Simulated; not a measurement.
# Atoms in Cu₃SbS₄

Cu₃SbS₄ in the tetragonal space group I4̄2m; a = 5.434 Å and c = 10.836 Å. Cell and atoms were relaxed with PBE.

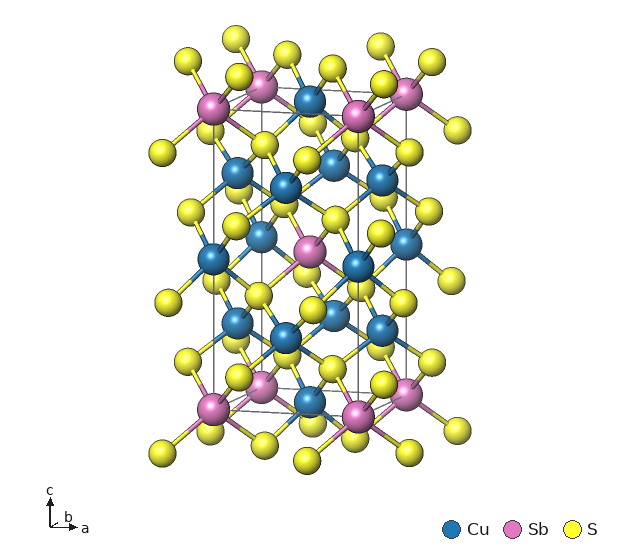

Thin lines mark the conventional cell. Atoms beyond the cell are drawn where they complete the neighbours of those inside.

Each Cu has four S neighbours, 2.30–2.31 Å away, at the corners of a tetrahedron. Each Sb has four S neighbours, 2.50 Å away, at the corners of a regular tetrahedron. The CuS₄ tetrahedra share corners with one another. No two SbS₄ tetrahedra have an atom in common. Each S is bound to three Cu and one Sb. The bonds link all atoms into one three-dimensional net.

With 2 formula units in a cell of 320.0 Å³ the density is 4.57 g/cm³.

Run time: 5.4 min on 1 thread of AMD EPYC 7R43 (Zen 3), shared host (cell relaxation, PBE, Cu3SbS4, 8 atoms, k-mesh 10×10×10, cutoff 420 eV).
